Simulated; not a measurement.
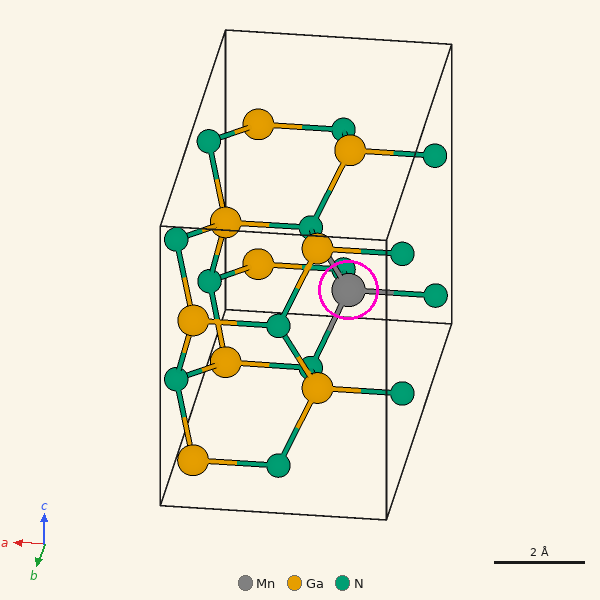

View from a general direction, drawn as a ball-and-stick model. The lines enclose the supercell; boundary atoms appear with their images. The host is GaN, in a cell of 16 sites, and the cell is neutral. A ring marks the defect's site.

What imperfection does the supercell contain?

Manganese on a gallium site (a substitutional impurity). It is bonded to four N in a tetrahedral arrangement at about 2.0 Å.

Electronic-structure method: unnamed code, DFT PBE, scalar-relativistic, plane waves, PAW. Parameters: wavefunction cutoff 420 eV, k-grid 3×3×3, Gaussian smearing of 0.01 eV, collinear spins.

Is the defect magnetic?

Yes, 4.0 μB in the cell.

The atoms were relaxed in the host's cell with the program, DFT PBE, scalar-relativistic, plane waves, PAW.

Timing: the PBE relaxation behind this (16 atoms in its input) took 3.1 min of wall time on 4 threads of AMD EPYC (Zen 3), with a peak memory of 0.95 GiB. The machine was shared, so the time is rough. The program was a development build.
